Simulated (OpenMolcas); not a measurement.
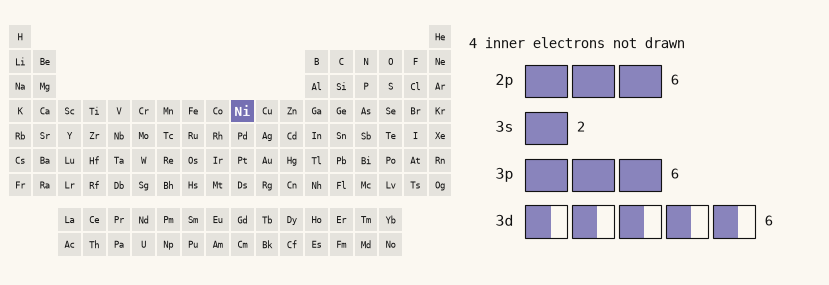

**Figure 1.** Left, the place of nickel in the periodic table; right, the outer shells of the leading configuration of the lowest level: a box for each of the 2l + 1 orbitals, shaded by the share of the shell that is filled, with the electron count at the right.

## Multiconfigurational calculation: Ni⁴⁺ (part 1 of 2)

System: Ni⁴⁺, among 2 point charges of −1.5 e at 2.18 Å, linear (D∞h), whose field is part of the energies.
Method: state-averaged CASSCF, active space 6 electrons in the shell 3d, basis ANO-RCC-VTZP, DKH2 scalar Hamiltonian, spin-orbit coupling by RASSI with atomic mean-field integrals (OpenMolcas).

### Input file
```
&GATEWAY
Coord
1

Ni 0.0 0.0 0.0
Basis=ANO-RCC-VTZP
Group=XYZ
NoMove
AngMom=0.0 0.0 0.0
AMFI
XField
1 Angstrom 0
0.000000 0.000000 2.180000 -1.500000
&SEWARD
&RASSCF
FileOrb=start.orb
Symmetry=1
Spin=5
nActEl=6 0 0
Inactive=3 6
Ras2=5 0
CIRoot=5 5 1
SDav=5
CIMx=300
Iter=120 100
PrWF=0.3
OrbListing=Nothing
MaxOrb=0
>>> COPY $Project.JobIph JOB001
&RASSCF
FileOrb=start.orb
Symmetry=1
Spin=3
nActEl=6 0 0
Inactive=3 6
Ras2=5 0
CIRoot=45 45 1
SDav=45
CIMx=300
Iter=120 100
PrWF=0.3
OrbListing=Nothing
MaxOrb=0
>>> COPY $Project.JobIph JOB002
&RASSCF
FileOrb=start.orb
Symmetry=1
Spin=1
nActEl=6 0 0
Inactive=3 6
Ras2=5 0
CIRoot=50 50 1
SDav=50
CIMx=300
Iter=120 100
PrWF=0.3
OrbListing=Nothing
MaxOrb=0
>>> COPY $Project.JobIph JOB003
&RASSI
NrOfJobIphs=3 5 45 50
1 2 3 4 5
1 2 3 4 5 6 7 8 9 10 11 12 13 14 15 16 17 18 19 20 21 22 23 24 25 26 27
28 29 30 31 32 33 34 35 36 37 38 39 40 41 42 43 44 45
1 2 3 4 5 6 7 8 9 10 11 12 13 14 15 16 17 18 19 20 21 22 23 24 25 26 27
28 29 30 31 32 33 34 35 36 37 38 39 40 41 42 43 44 45 46 47 48 49 50
IphNames
JOB001
JOB002
JOB003
EJob
SpinOrbit
DIPRint=1.0
SOCoupling=1000.0
Subsets=2
Property=9
'ANGMOM' 1 'ANGMOM' 2 'ANGMOM' 3 'MLTPL  1' 1 'MLTPL  1' 2 'MLTPL  1' 3
'AMFI' 1 'AMFI' 2 'AMFI' 3
SOProperty=3
'ANGMOM' 1 'ANGMOM' 2 'ANGMOM' 3
```

The file start.orb holds starting orbitals from an earlier step. A driver script formed the levels outside the program, from RASSI's spin-orbit matrix and the active-space energies, averaged over the components of each term or state.

Launched with:
```bash
OMP_NUM_THREADS=1 MOLCAS_MEM=1689 MOLCAS_PROJECT=a pymolcas a.inp > a.log  # once for each step of the input, in one work folder
```

### The program's output (extracts)
```
--- SEWARD ---
Basis set label: NI.ANO-RCC...6S5P3D2F1G.

      Electronic valence basis set:
      ------------------
      Associated Effective Charge  28.000000 au
      Associated Actual Charge     28.000000 au
      Nuclear Model: Point charge

      Shell  nPrim  nBasis  Cartesian Spherical Contaminant
         s      21       6        X
         p      15       5        X
         d      10       3                 X
         f       6       2                 X
         g       4       1                 X
                  Relativistic Douglas-Kroll-Hess integrals:
                    - DKH order of Hamiltonian: 2
                    - DKH order of Properties : 0
                  Atomic mean-field integrals
--- RASSCF ---
Wave function specifications:
      -----------------------------

      Number of closed shell electrons          18
      Number of electrons in active shells       6
      Max number of holes in RAS1 space          0
      Max nr of electrons in RAS3 space          0
      Number of inactive orbitals                9
      Number of active orbitals                  5
      Number of secondary orbitals              45
      Spin quantum number                      2.0
      State symmetry                             1
Orbital specifications:
      -----------------------

      Symmetry species                           1   2
                                                ag  au
      Frozen orbitals                            0   0
      Inactive orbitals                          3   6
      Active orbitals                            5   0
      RAS1 orbitals                              0   0
      RAS2 orbitals                              5   0
      RAS3 orbitals                              0   0
      Secondary orbitals                        22  23
      Deleted orbitals                           0   0
      Number of basis functions                 30  29
      Number of CSFs                             5
      Number of root(s) required                 5
      Iter CI   SX   CI       RASSCF       Energy    max ROT     max BLB   max BLB  Level Ln srch  Step   QN
          iter iter root      energy       change     param      element    value   shift minimum  type update
 Nr of preliminary CI iterations:   1
      Total energies have been shifted. Add                -1000.00 au
        1   1    9    0  -517.01593817    0.00E+00  -2.10E-01*   6  14 1  8.86E-01*  0.00   0.00    SX    NO
        2   1   10    0  -517.88270606   -8.67E-01*  4.70E-02    5  11 2  4.12E-01*  0.00   0.00    SX    NO
        3   1    9    0  -517.95790044   -7.52E-02* -3.02E-02    6  12 2 -1.46E-01*  0.00   0.00    SX    NO
        4   1    9    0  -517.96968145   -1.18E-02* -1.78E-02    5  11 2  9.35E-02*  0.00   0.00    SX    NO
        5   1    9    0  -517.97340024   -3.72E-03*  6.61E-03    6  12 2 -5.32E-02*  0.00   0.63    QN   YES
        6   1    7    0  -517.97541526   -2.02E-03* -2.96E-04    6  12 2 -1.66E-03*  0.00   1.04    QN   YES
        7   1    5    0  -517.97541793   -2.67E-06* -4.96E-06    4  10 2  4.34E-05   0.00   1.00    QN   YES
        8   1    4    0  -517.97541793   -1.20E-09   6.62E-07    5  11 2  6.71E-06   0.00   1.11    QN   YES
      Convergence after  8 iterations
        9   1    4    0  -517.97541793   -2.14E-11   6.62E-07    6  12 2 -1.19E-07   0.00   1.11    QN   YES
      Natural orbitals and occupation numbers for root  1
      sym 1:   1.000000   1.000000   1.000000   1.000000   2.000000
      Natural orbitals and occupation numbers for root  2
      sym 1:   1.000000   1.000000   1.000000   2.000000   1.000000
      Natural orbitals and occupation numbers for root  3
      sym 1:   2.000000   1.000000   1.000000   1.000000   1.000000
::    RASSCF root number  1 Total energy:  -1517.98582718
::    RASSCF root number  2 Total energy:  -1517.98582718
::    RASSCF root number  3 Total energy:  -1517.97082457
::    RASSCF root number  4 Total energy:  -1517.97082457
::    RASSCF root number  5 Total energy:  -1517.96378616
--- RASSCF ---
Wave function specifications:
      -----------------------------

      Number of closed shell electrons          18
      Number of electrons in active shells       6
      Max number of holes in RAS1 space          0
      Max nr of electrons in RAS3 space          0
      Number of inactive orbitals                9
      Number of active orbitals                  5
      Number of secondary orbitals              45
      Spin quantum number                      1.0
      State symmetry                             1
Orbital specifications:
      -----------------------

      Symmetry species                           1   2
                                                ag  au
      Frozen orbitals                            0   0
      Inactive orbitals                          3   6
      Active orbitals                            5   0
      RAS1 orbitals                              0   0
      RAS2 orbitals                              5   0
      RAS3 orbitals                              0   0
      Secondary orbitals                        22  23
      Deleted orbitals                           0   0
      Number of basis functions                 30  29
      Number of CSFs                            45
      Number of root(s) required                45
      Iter CI   SX   CI       RASSCF       Energy    max ROT     max BLB   max BLB  Level Ln srch  Step   QN
          iter iter root      energy       change     param      element    value   shift minimum  type update
 Nr of preliminary CI iterations:   1
      Total energies have been shifted. Add                -1000.00 au
        1   1    8    0  -517.77166016    0.00E+00   7.35E-03    6  14 1 -2.10E-02*  0.00   0.00    SX    NO
        2   1    8    0  -517.77218988   -5.30E-04* -2.25E-03    6  12 2 -1.52E-02*  0.00   0.00    SX    NO
        3   1    8    0  -517.77226631   -7.64E-05* -1.46E-03    6  12 2  7.08E-03*  0.00   0.00    SX    NO
        4   1    7    0  -517.77229183   -2.55E-05* -8.47E-04    6  12 2 -4.55E-03*  0.00   0.00    SX    NO
        5   1    7    0  -517.77230097   -9.14E-06* -3.19E-04    6  12 2  2.68E-03*  0.00   0.63    QN   YES
        6   1    3    0  -517.77230608   -5.11E-06* -7.42E-07    6  19 1  3.82E-06   0.00   1.00    QN   YES
        7   1    2    0  -517.77230608   -2.93E-11  -7.43E-08    6  12 2 -6.80E-07   0.00   1.05    QN   YES
      Convergence after  7 iterations
        8   1    2    0  -517.77230608    2.27E-12  -7.43E-08    3  11 1  1.64E-07   0.00   1.05    QN   YES
      Natural orbitals and occupation numbers for root  1
      sym 1:   1.309808   1.300911   0.778561   1.300911   1.309808
      Natural orbitals and occupation numbers for root  2
      sym 1:   1.329221   1.417724   0.863332   1.041057   1.348666
      Natural orbitals and occupation numbers for root  3
      sym 1:   1.417724   1.348666   1.041057   1.329221   0.863332
::    RASSCF root number  1 Total energy:  -1517.84762936
::    RASSCF root number  2 Total energy:  -1517.84736382
::    RASSCF root number  3 Total energy:  -1517.84736382
::    RASSCF root number  4 Total energy:  -1517.84672518
::    RASSCF root number  5 Total energy:  -1517.84672518
::    RASSCF root number  6 Total energy:  -1517.84592048
::    RASSCF root number  7 Total energy:  -1517.84592048
::    RASSCF root number  8 Total energy:  -1517.84348301
::    RASSCF root number  9 Total energy:  -1517.84348301
::    RASSCF root number 10 Total energy:  -1517.83889081
::    RASSCF root number 11 Total energy:  -1517.83889081
::    RASSCF root number 12 Total energy:  -1517.83167532
::    RASSCF root number 13 Total energy:  -1517.82940777
::    RASSCF root number 14 Total energy:  -1517.82940777
::    RASSCF root number 15 Total energy:  -1517.82509848
::    RASSCF root number 16 Total energy:  -1517.82509848
::    RASSCF root number 17 Total energy:  -1517.82405005
::    RASSCF root number 18 Total energy:  -1517.82405005
::    RASSCF root number 19 Total energy:  -1517.82074217
::    RASSCF root number 20 Total energy:  -1517.82074217
::    RASSCF root number 21 Total energy:  -1517.81910029
::    RASSCF root number 22 Total energy:  -1517.80863481
::    RASSCF root number 23 Total energy:  -1517.80838685
::    RASSCF root number 24 Total energy:  -1517.80838685
::    RASSCF root number 25 Total energy:  -1517.80798018
::    RASSCF root number 26 Total energy:  -1517.80798018
::    RASSCF root number 27 Total energy:  -1517.80698158
::    RASSCF root number 28 Total energy:  -1517.80698158
::    RASSCF root number 29 Total energy:  -1517.80617874
::    RASSCF root number 30 Total energy:  -1517.80617874
--- RASSCF ---
Wave function specifications:
      -----------------------------

      Number of closed shell electrons          18
      Number of electrons in active shells       6
      Max number of holes in RAS1 space          0
      Max nr of electrons in RAS3 space          0
      Number of inactive orbitals                9
      Number of active orbitals                  5
      Number of secondary orbitals              45
      Spin quantum number                      0.0
      State symmetry                             1
Orbital specifications:
      -----------------------

      Symmetry species                           1   2
                                                ag  au
      Frozen orbitals                            0   0
      Inactive orbitals                          3   6
      Active orbitals                            5   0
      RAS1 orbitals                              0   0
      RAS2 orbitals                              5   0
      RAS3 orbitals                              0   0
      Secondary orbitals                        22  23
      Deleted orbitals                           0   0
      Number of basis functions                 30  29
      Number of CSFs                            50
      Number of root(s) required                50
      Iter CI   SX   CI       RASSCF       Energy    max ROT     max BLB   max BLB  Level Ln srch  Step   QN
          iter iter root      energy       change     param      element    value   shift minimum  type update
 Nr of preliminary CI iterations:   1
      Total energies have been shifted. Add                -1000.00 au
        1   1    8    0  -517.67107397    0.00E+00   3.23E-03    5  13 1 -8.84E-03*  0.00   0.00    SX    NO
        2   1    8    0  -517.67120739   -1.33E-04*  1.01E-03    4  11 2 -7.61E-03*  0.00   0.00    SX    NO
        3   1    7    0  -517.67122642   -1.90E-05* -6.50E-04    5  10 2  3.57E-03*  0.00   0.00    SX    NO
        4   1    7    0  -517.67123288   -6.46E-06* -3.81E-04    6  12 2 -2.30E-03*  0.00   0.00    SX    NO
        5   1    7    0  -517.67123522   -2.34E-06*  1.44E-04    6  12 2  1.36E-03*  0.00   0.62    QN   YES
        6   1    3    0  -517.67123655   -1.33E-06*  2.30E-07    3  11 1  1.48E-06   0.00   1.00    QN   YES
        7   1    2    0  -517.67123655   -3.41E-12  -3.41E-08    6  12 2 -3.45E-07   0.00   2.50    QN   YES
      Convergence after  7 iterations
        8   1    2    0  -517.67123655   -1.36E-12  -3.41E-08    6  15 2 -7.76E-08   0.00   2.50    QN   YES
      Natural orbitals and occupation numbers for root  1
      sym 1:   1.497500   1.497500   0.930852   0.930852   1.143294
      Natural orbitals and occupation numbers for root  2
      sym 1:   1.623685   1.027548   0.886118   1.476550   0.986099
      Natural orbitals and occupation numbers for root  3
      sym 1:   1.623685   1.476550   1.027548   0.886118   0.986099
::    RASSCF root number  1 Total energy:  -1517.78453276
::    RASSCF root number  2 Total energy:  -1517.78408168
::    RASSCF root number  3 Total energy:  -1517.78408168
::    RASSCF root number  4 Total energy:  -1517.78274794
::    RASSCF root number  5 Total energy:  -1517.78274794
::    RASSCF root number  6 Total energy:  -1517.78049870
::    RASSCF root number  7 Total energy:  -1517.78049870
::    RASSCF root number  8 Total energy:  -1517.77711609
::    RASSCF root number  9 Total energy:  -1517.77711609
::    RASSCF root number 10 Total energy:  -1517.77216193
::    RASSCF root number 11 Total energy:  -1517.77216193
::    RASSCF root number 12 Total energy:  -1517.77182096
::    RASSCF root number 13 Total energy:  -1517.77182096
::    RASSCF root number 14 Total energy:  -1517.76612561
::    RASSCF root number 15 Total energy:  -1517.76612561
::    RASSCF root number 16 Total energy:  -1517.76523990
::    RASSCF root number 17 Total energy:  -1517.76523990
::    RASSCF root number 18 Total energy:  -1517.76418093
::    RASSCF root number 19 Total energy:  -1517.76418093
::    RASSCF root number 20 Total energy:  -1517.76363392
::    RASSCF root number 21 Total energy:  -1517.76363392
::    RASSCF root number 22 Total energy:  -1517.76343587
::    RASSCF root number 23 Total energy:  -1517.73677195
::    RASSCF root number 24 Total energy:  -1517.71864079
::    RASSCF root number 25 Total energy:  -1517.71864079
::    RASSCF root number 26 Total energy:  -1517.71377728
::    RASSCF root number 27 Total energy:  -1517.71003449
::    RASSCF root number 28 Total energy:  -1517.71003449
::    RASSCF root number 29 Total energy:  -1517.68353314
::    RASSCF root number 30 Total energy:  -1517.68012653
```

(Continued in part 2.) Outcome of the run: converged.

The OpenMolcas run behind this took 22 s of wall time on one thread of Arm Neoverse V2. The host was shared, so the time is rough.
